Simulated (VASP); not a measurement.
# The crystal structure of Zr₂Ni

Zr₂Ni, tetragonal, space group I4/mcm (No. 140); a = 6.354 Å and c = 5.049 Å. Cell and atoms were relaxed with PBEsol with D3(BJ) dispersion in VASP.

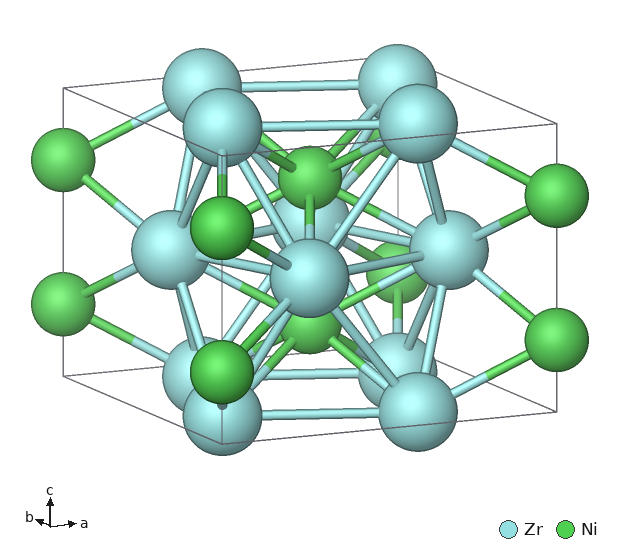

The frame is the conventional cell.

Each Zr has 11 Zr and four Ni neighbours, 2.70–3.37 Å away. Around each Ni lie eight Zr, at the corners of a square antiprism, 2.70 Å away.

The conventional cell holds 4 formula units in 203.8 Å³, which makes a density of 7.86 g/cm³. The relaxed cell's volume is 8.0 % smaller than the measured one.

The run (VASP, cell relaxation, PBEsol+D3(BJ), spin-polarised, Zr2Ni, 6 atoms, k-mesh 7×7×7, cutoff 520 eV) took 12 min on 2 MPI ranks of Intel Xeon 6975P-C (Granite Rapids), shared host.
